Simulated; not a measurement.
# One crystal, many levels of theory: Ge3N4 (I-43d), part 2 of 2

What gap does each level of theory give for Ge3N4 (I-43d), and in what time?

Density functionals, hybrids and G0W0, plane waves, PAW. Known limits of the many-body steps: finite bands, screening cutoff and k mesh; no spin-orbit coupling in G0W0.

So far. Step 5 (HSE06 on the 4×4×4 mesh): Over mesh and listed points the gap is 3.104 eV, from k = (0.000, 0.333, 0.333) to k = Γ. The least direct gap found is 3.141 eV, at k = Γ. On the 4×4×4 mesh alone the same run gives 3.107 eV, so that mesh misses an edge of HSE06: 3.107 − 3.104 = +0.003 eV. HSE06 against PBEsol: 3.104 − 1.588 = +1.516 eV. The runs also differ in mesh (6×6×6 and 4×4×4), so how much of this comes from the functional alone is not known.

In doubt: masses and optical values from hybrid runs of this build are listed as unsure (step 8), which bears on the screening that GW takes from such a start.

### Step 7. G0W0@PBEsol, 4×4×4 mesh, 743 empty bands, screening to 160 eV

G0W0 replaces the xc potential by a self-energy built once from the orbitals of the start. Levels are corrected in the window of bands that the input names, at points of the mesh.

This step: G0W0 on PBEsol, plane waves, PAW.

input.yaml

```yaml
crystal:
  lattice:
    - [-3.4326, 3.4326, 3.4326]
    - [3.4326, -3.4326, 3.4326]
    - [3.4326, 3.4326, -3.4326]
  atoms:
    - { symbol: Ge, position: [0.25, 0.125, 0.875] }
    - { symbol: Ge, position: [0.875, 0.25, 0.125] }
    - { symbol: Ge, position: [0.75, 0.375, 0.625] }
    - { symbol: Ge, position: [0.625, 0.75, 0.375] }
    - { symbol: Ge, position: [0.125, 0.875, 0.25] }
    - { symbol: Ge, position: [0.375, 0.625, 0.75] }
    - { symbol: "N", position: [0.5552, 0.5552, 0.5552] }
    - { symbol: "N", position: [0.4448, 0.5, 0.0] }
    - { symbol: "N", position: [0.5, 0.0, 0.9448] }
    - { symbol: "N", position: [0.0, 0.4448, 0.5] }
    - { symbol: "N", position: [0.9448, 0.5, 0.0] }
    - { symbol: "N", position: [0.0552, 0.0552, 0.0552] }
    - { symbol: "N", position: [0.0, 0.9448, 0.5] }
    - { symbol: "N", position: [0.5, 0.0, 0.4448] }
kpoints:
  mp_grid: { grid: [4, 4, 4] }
hamiltonian:
  xc: pbesol
scf:
  occupations: { method: fixed }
gw:
  n_empty_bands: 743
  ecut_chi: 160.0
  qp_bands: [v4, c4]
  qp_kpoints: band_edges
  screening: { model: contour_deformation }
```

Run with:

```bash
$ dft run input.yaml --threads 3 --pin off --max-ram 92160MiB --backend cuda --events-out ev --progress --plain --runs-dir out --devices 1 --max-vram 13GiB
```

Numbers of over 12 decimals in the logs are rounded to 6 here.

The program printed:

```text
GPUs: using 1 of 1 available (devices: 1).
[...]
GPU FFT provider: cuFFT
GPU libraries: cuBLAS 13.8.2, cuFFT 12.4.0, cuSOLVER 12.3.4
Crystal: 14 atoms, lattice volume = 161.782 Å³
Basis set: ecut = 420 eV, 3103 PW (Γ)
Bands: 76, of which v1, the nominal top of the filled ones, is band 62 counted from 1 (61 counted from 0)
Symmetry: 24 space group operations
[...]
k-points: 8 of 64 (time reversal used)
[...]
0    66     12.8111   -11.0835    -4.2751   -16.0340  0.8055    13.4917    13.4866  root
[...]
6    63     14.0660   -10.4138    -4.6233   -15.7318  0.7993    14.7674    14.7607  root
     6    64     14.0660   -10.4138    -4.6233   -15.7318  0.7993    14.7674    14.7607  root
     6    65     14.5219    -9.9584    -4.6587   -15.3083  0.7989    15.2201    15.2131  root
     6    66     14.5219    -9.9584    -4.6587   -15.3083  0.7989    15.2201    15.2131  root
[key lines of the parts left out:]
SCF converged after 7 iterations
Free energy (F): -28550.205093 eV
Fermi energy:    9.875895 eV
```

Wall time 87 s (1 × NVIDIA H100 80GB HBM3 (shared by 6 runs) with 3 threads of AMD EPYC 7R13 (Zen 3), shared host); peak memory 2.6 GiB.

This step gave:

- bands summed: 805
- RPA ε∞ on this mesh (eigenvalues): 5.849, 5.849, 5.849
- plane waves in the screening matrix: 767
- G0W0 gap over the corrected points: 2.946 eV
- k of the valence top: 0, 0, -0.5
- k of the conduction bottom: 0, 0, 0
- starting gap on the mesh: 1.594 eV
- Z at the valence top: 0.7572
- Z at the conduction bottom: 0.7986
- least direct G0W0 gap over the corrected points: 2.996 eV

Over 7 of 8 irreducible mesh points the G0W0 gap is 2.946 eV, from k = (0.000, 0.000, -0.500) to k = Γ. The PBEsol gap of this run on the mesh is 1.594 eV. The two states that bound the G0W0 gap lie that far apart at the start, so the correction of the gap is 2.946 − 1.594 = +1.352 eV.

### Step 8. G0W0@HSE06, 4×4×4 mesh, 345 empty bands, screening to 96 eV

This step: G0W0 on HSE06, plane waves, PAW.

Edit input.yaml of step 7 so:

```diff
@@ -23,3 +23,3 @@
 hamiltonian:
-  xc: pbesol
+  xc: hse06
 scf:
@@ -27,4 +27,4 @@
 gw:
-  n_empty_bands: 743
-  ecut_chi: 160.0
+  n_empty_bands: 345
+  ecut_chi: 96
   qp_bands: [v4, c4]
```

The program printed:

```text
GPUs: using 1 of 1 available (devices: 1).
[...]
GPU FFT provider: cuFFT
GPU libraries: cuBLAS 13.8.2, cuFFT 12.4.0, cuSOLVER 12.3.4
Crystal: 14 atoms, lattice volume = 161.782 Å³
Basis set: ecut = 420 eV, 3103 PW (Γ)
Bands: 76, of which v1, the nominal top of the filled ones, is band 62 counted from 1 (61 counted from 0)
Symmetry: 24 space group operations
[...]
k-points: 8 of 64 (time reversal used)
[...]
0    65     13.5301   -10.4965    -3.8660   -14.9627  0.8372    14.1325    14.1304  root
     0    66     13.5301   -10.4965    -3.8660   -14.9627  0.8372    14.1325    14.1304  root
[...]
6    63     14.8505    -9.4573    -4.1180   -14.0977  0.8344    15.3748    15.3730  root
     6    64     14.8505    -9.4573    -4.1180   -14.0977  0.8344    15.3748    15.3730  root
     6    65     15.3267    -9.7308    -4.1642   -14.4665  0.8301    15.9005    15.8981  root
     6    66     15.3267    -9.7308    -4.1642   -14.4665  0.8301    15.9005    15.8981  root
[key lines of the parts left out:]
Free energy (F): -28846.164331 eV
Fermi energy:    9.044840 eV
```

The job ended after 79 s (1 × NVIDIA H100 80GB HBM3 (shared by 6 runs) with 3 threads; peak memory 2.4 GiB).

Numbers from this step:

| Item | Value |
| --- | --- |
| bands summed | 407 |
| RPA ε∞ on this mesh (eigenvalues) | 4.451, 4.451, 4.451 |
| plane waves in the screening matrix | 369 |
| G0W0 gap over the corrected points | 3.631 eV |
| k of the valence top | 0, 0, -0.5 |
| k of the conduction bottom | 0, 0, 0 |
| starting gap on the mesh | 3.107 eV |
| Z at the valence top | 0.7956 |
| Z at the conduction bottom | 0.8322 |
| least direct G0W0 gap over the corrected points | 3.665 eV |

Over 7 of 8 irreducible mesh points the G0W0 gap is 3.631 eV, from k = (0.000, 0.000, -0.500) to k = Γ. The HSE06 gap of this run on the mesh is 3.107 eV. The two states that bound the G0W0 gap lie that far apart at the start, so the correction of the gap is 3.631 − 3.107 = +0.524 eV. G0W0@HSE06 against G0W0@PBEsol with 407 bands (a further run, in the table below): 3.631 − 2.954 = +0.677 eV, with the same mesh, files and cutoffs, and both edges at the same k points.

### Step 9. G0W0@LDA, 4×4×4 mesh, 345 empty bands, screening to 96 eV

This step: G0W0 on LDA, plane waves, PAW.

Edit input.yaml of step 8 so:

```diff
@@ -23,3 +23,3 @@
 hamiltonian:
-  xc: hse06
+  xc: lda
 scf:
```

The program printed:

```text
GPUs: using 1 of 1 available (devices: 1).
[...]
GPU FFT provider: cuFFT
GPU libraries: cuBLAS 13.8.2, cuFFT 12.4.0, cuSOLVER 12.3.4
Crystal: 14 atoms, lattice volume = 161.782 Å³
Basis set: ecut = 420 eV, 3103 PW (Γ)
Bands: 76, of which v1, the nominal top of the filled ones, is band 62 counted from 1 (61 counted from 0)
Symmetry: 24 space group operations
[...]
k-points: 8 of 64 (time reversal used)
[...]
0    66     12.5676   -11.1783    -4.0808   -16.3745  0.8067    13.6998    13.6831  root
[...]
6    63     13.8202   -10.5028    -4.4468   -16.0837  0.8005    14.9755    14.9543  root
     6    64     13.8202   -10.5028    -4.4468   -16.0837  0.8005    14.9755    14.9543  root
     6    65     14.2678   -10.0680    -4.4987   -15.6939  0.7997    15.4167    15.3951  root
     6    66     14.2678   -10.0680    -4.4987   -15.6939  0.7997    15.4167    15.3951  root
[key lines of the parts left out:]
SCF converged after 7 iterations
Free energy (F): -28286.853558 eV
Fermi energy:    9.670628 eV
```

Run time: 30 s. Hardware: 1 × NVIDIA H100 80GB HBM3 (shared by 6 runs) with 3 threads; peak memory 1.6 GiB; 37 s of CPU time.

This step gave:

```yaml
bands_summed: 407
rpa_eps_infinity_on_this_mesh_eigenvalues: 5.871, 5.871, 5.871
plane_waves_in_the_screening_matrix: 369
g0w0_gap_over_the_corrected_points: 2.962 eV
k_of_the_valence_top: 0, 0, -0.5
k_of_the_conduction_bottom: 0, 0, 0
starting_gap_on_the_mesh: 1.616 eV
z_at_the_valence_top: 0.7605
z_at_the_conduction_bottom: 0.8012
least_direct_g0w0_gap_over_the_corrected_points: 3.013 eV
```

Over 7 of 8 irreducible mesh points the G0W0 gap is 2.962 eV, from k = (0.000, 0.000, -0.500) to k = Γ. The LDA gap of this run on the mesh is 1.616 eV. The two states that bound the G0W0 gap lie that far apart at the start, so the correction of the gap is 2.962 − 1.616 = +1.346 eV. G0W0@LDA against G0W0@HSE06 with 407 bands: 2.962 − 3.631 = −0.669 eV, with the same mesh, files and cutoffs, and both edges at the same k points.

### Step 10. The ladder

Each gap is the least one over the points named; times are wall times on shared hosts, not benchmarks. A G0W0 time includes the run's own self-consistent start. Runs with listed points see these and the mesh alone, so an edge that moves elsewhere is missed. Rows marked * are further runs, not shown as steps, whose inputs differ from the G0W0 step on the same start in the columns given; solver thresholds can differ too.

| level | mesh | files, cutoff | bands summed, screening | points | gap (eV) | valence top | conduction bottom | least direct gap (eV) | time |
| --- | --- | --- | --- | --- | --- | --- | --- | --- | --- |
| LDA | 6×6×6 | soft_2 PAW, 420 eV | - | mesh and listed points | 1.610 | (0.000, 0.333, 0.333) | Γ | 1.645 | 9.7 s |
| PBEsol | 6×6×6 | soft_2 PAW, 420 eV | - | mesh and path | 1.588 | (0.000, 0.333, 0.333) | Γ | 1.626 | 16 s |
| PBEsol+SOC | 6×6×6 | soft_2 PAW, 420 eV | - | mesh and listed points | 1.589 | (0.000, 0.333, 0.333) | Γ | 1.627 | 10 s |
| HSE06 | 4×4×4 | soft_2 PAW, 420 eV | - | mesh and listed points | 3.104 | (0.000, 0.333, 0.333) | Γ | 3.141 | 50 s |
| PBE0 | 4×4×4 | soft_2 PAW, 420 eV | - | mesh and listed points | 3.820 | (0.000, 0.333, 0.333) | Γ | 3.850 | 46 s |
| G0W0@PBEsol* | 4×4×4 | soft_2 PAW, 420 eV | 184, 48 eV | 7 of 8 irreducible mesh points | 2.777 | (0.000, 0.000, -0.500) | Γ | 2.823 | 23 s |
| G0W0@PBEsol* | 4×4×4 | soft_2 PAW, 420 eV | 407, 96 eV | 7 of 8 irreducible mesh points | 2.954 | (0.000, 0.000, -0.500) | Γ | 3.005 | 41 s |
| G0W0@PBEsol | 4×4×4 | soft_2 PAW, 420 eV | 805, 160 eV | 7 of 8 irreducible mesh points | 2.946 | (0.000, 0.000, -0.500) | Γ | 2.996 | 87 s |
| G0W0@PBEsol* | 2×2×2 | soft_2 PAW, 420 eV | 407, 96 eV | all 3 irreducible mesh points | 2.821 | (0.000, 0.000, -0.500) | Γ | 2.879 | 9.2 s |
| G0W0@HSE06 | 4×4×4 | soft_2 PAW, 420 eV | 407, 96 eV | 7 of 8 irreducible mesh points | 3.631 | (0.000, 0.000, -0.500) | Γ | 3.665 | 79 s |
| G0W0@LDA | 4×4×4 | soft_2 PAW, 420 eV | 407, 96 eV | 7 of 8 irreducible mesh points | 2.962 | (0.000, 0.000, -0.500) | Γ | 3.013 | 30 s |

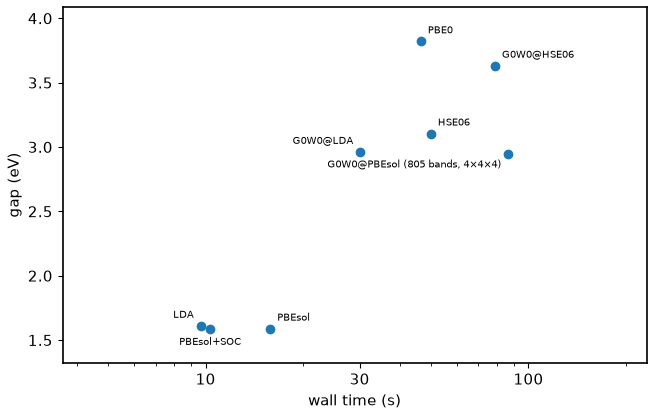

Gap against wall time for the runs shown as steps.

### Step 11. Results

```
LDA, over mesh and listed points                                    : 1.610 eV
PBEsol, over mesh and path                                          : 1.588 eV
PBEsol+SOC, over mesh and listed points                             : 1.589 eV
HSE06, over mesh and listed points                                  : 3.104 eV
PBE0, over mesh and listed points                                   : 3.820 eV
G0W0@PBEsol (805 bands, 4×4×4), over 7 of 8 irreducible mesh points : 2.946 eV
G0W0@HSE06, over 7 of 8 irreducible mesh points                     : 3.631 eV
G0W0@LDA, over 7 of 8 irreducible mesh points                       : 2.962 eV
known limits                                                        : finite bands, screening cutoff and k mesh; no spin-orbit coupling in G0W0
```

**Reading.** The rows run from 1.588 eV (PBEsol) to 3.820 eV (PBE0). They differ in mesh, bands and screening cutoff of G0W0 and the points over which the gap was sought as well as in level, so only pairs that share these are like for like. PBEsol against LDA: 1.588 − 1.610 = −0.022 eV, with the same mesh, files and cutoff, and both edges at the same k points. PBEsol+SOC against PBEsol: 1.589 − 1.588 = +0.001 eV, with the same mesh, set of files (read in its fully relativistic form for the spin-orbit run) and cutoff, and both edges at the same k points. The spin-orbit run sees mesh and listed points alone, so its gap is an upper bound: the coupling can move an edge off these points, the more so as this crystal has no centre of inversion, and the change over the zone, its sign included where it is small, is not known. PBE0 against HSE06: 3.820 − 3.104 = +0.716 eV, with the same mesh, files and cutoff, and both edges at the same k points. G0W0@HSE06 against G0W0@PBEsol with 407 bands: 3.631 − 2.954 = +0.677 eV, with the same mesh, files and cutoffs, and both edges at the same k points. G0W0@LDA against G0W0@HSE06 with 407 bands: 2.962 − 3.631 = −0.669 eV, with the same mesh, files and cutoffs, and both edges at the same k points. G0W0@PBEsol (805 bands, 4×4×4) moves the gap of its own start on the mesh by 2.946 − 1.594 = +1.352 eV, between the same two levels. Over mesh and path, PBEsol puts the valence top at k = (0.000, 0.333, 0.333), where no G0W0 correction was computed. The G0W0 gap over the whole zone is therefore not known from this run; at its settings it can only be equal to or under the 2.946 eV found, and no correction is carried over from another point. For the start itself the gap is 1.588 eV over mesh and path and 1.594 eV on the mesh of the G0W0 run, in runs that differ in mesh (6×6×6 and 4×4×4). G0W0@HSE06 moves the gap of its own start on the mesh by 3.631 − 3.107 = +0.524 eV, between the same two levels. Over mesh and listed points, HSE06 puts the valence top at k = (0.000, 0.333, 0.333), where no G0W0 correction was computed. The G0W0 gap over the whole zone is therefore not known from this run; at its settings it can only be equal to or under the 3.631 eV found, and no correction is carried over from another point. For the start itself the gap is 3.104 eV over mesh and listed points and 3.107 eV on the mesh of the G0W0 run. G0W0@LDA moves the gap of its own start on the mesh by 2.962 − 1.616 = +1.346 eV, between the same two levels. Over mesh and listed points, LDA puts the valence top at k = (0.000, 0.333, 0.333), where no G0W0 correction was computed. The G0W0 gap over the whole zone is therefore not known from this run; at its settings it can only be equal to or under the 2.962 eV found, and no correction is carried over from another point. For the start itself the gap is 1.610 eV over mesh and listed points and 1.616 eV on the mesh of the G0W0 run, in runs that differ in mesh (6×6×6 and 4×4×4). What spin-orbit coupling does to the G0W0 levels was not computed, so no sum with the G0W0 gap is formed. For G0W0@PBEsol: from 184 bands and 48 eV to 805 bands and 160 eV the gap moves by 2.946 − 2.777 = +0.169 eV (rung by rung 2.777, 2.954, 2.946 eV); bands and screening cutoff rise together, so their parts are not told apart. The gap turns back along the series (2.777, 2.954, 2.946 eV), so no line is drawn and the limit is not known. The other G0W0 rows are shown at one basis each (407 bands), so their distance from the limit is not known here. With the 2×2×2 mesh in place of the 4×4×4 mesh and all else as in the G0W0@PBEsol row with 407 bands, the gap differs by 2.821 − 2.954 = −0.133 eV, and that of the start by 1.589 − 1.594 = −0.005 eV. The G0W0 runs are scalar-relativistic. G0W0@PBEsol runs of this series with other atomic data on the same mesh, not shown as steps, give 2.976 eV (hard PAW, 870 eV, 407 bands, screening to 96 eV; the table's row with the same empty bands and screening cutoff has 2.954 eV); where bands and cutoffs differ too, the part of the files is not isolated.

[Paths, hosts, dates, memory and timing lines, banners, echoed tables and standing remarks are left out of the program output.]

[Logs are printed without paths, hosts, clocks, repeated set-up lines and the standing remarks that a program may print on its own settings, such as how far it seeks lower states.]

[Runs of the session that timed out or met a known fault of the program may be left out.]

[Cells called generated may have been cut or substituted from an entry of the Crystallography Open Database or the Materials Project.]

[Hosts, paths, dates, database ids (printed as entryN), source tags and the programs' standing remarks are cut or masked in the printed files.]

[Where an RPA ε∞ is given, it is that of the G0W0 mesh and is not shown converged in it. Names of k-points follow the symmetry that the program found, which can be lower than the space group named. Band edges on a path are those of the sampled points; other points can move an edge, and change direct to indirect where valleys lie close.]

[Hybrid gaps are those of their k-mesh and are not shown converged in it.]
